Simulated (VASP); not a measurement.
# Ba₂CoWO₆: electron bands

Ba₂CoWO₆ in the cubic space group Fm3̄m, a = 8.059 Å. The bands below were taken from a PBEsol+U calculation with spin–orbit coupling by VASP (4 × 4 × 4 k-points). Dots are the computed points. Zero is the top of the valence band.

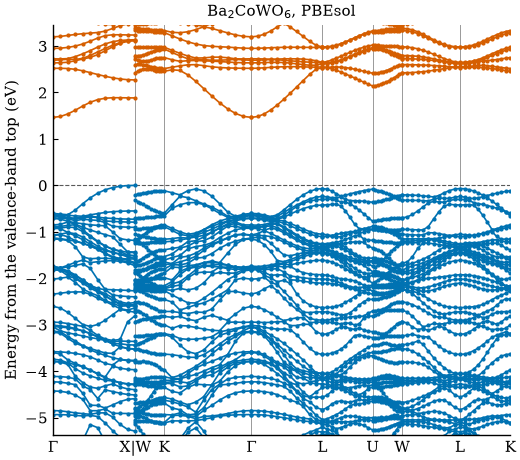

## Read from the plot

1. Where on the path does the valence band peak?
2. Where is the bottom of the conduction band?
3. Is the gap on this path direct, and how large is it?

## Answers

1. At X.
2. At Γ.
3. Indirect, 1.46 eV; the smallest vertical gap is 1.88 eV.

Cost of the run (VASP, SCF and bands, PBEsol+U, spin-orbit, Ba2CoWO6, 10 atoms, k-mesh 4×4×4, cutoff 520 eV): 15 min of wall time on 8 MPI ranks of Intel Xeon Platinum 8259CL at 2.50GHz (Skylake/Cascade Lake), shared host.
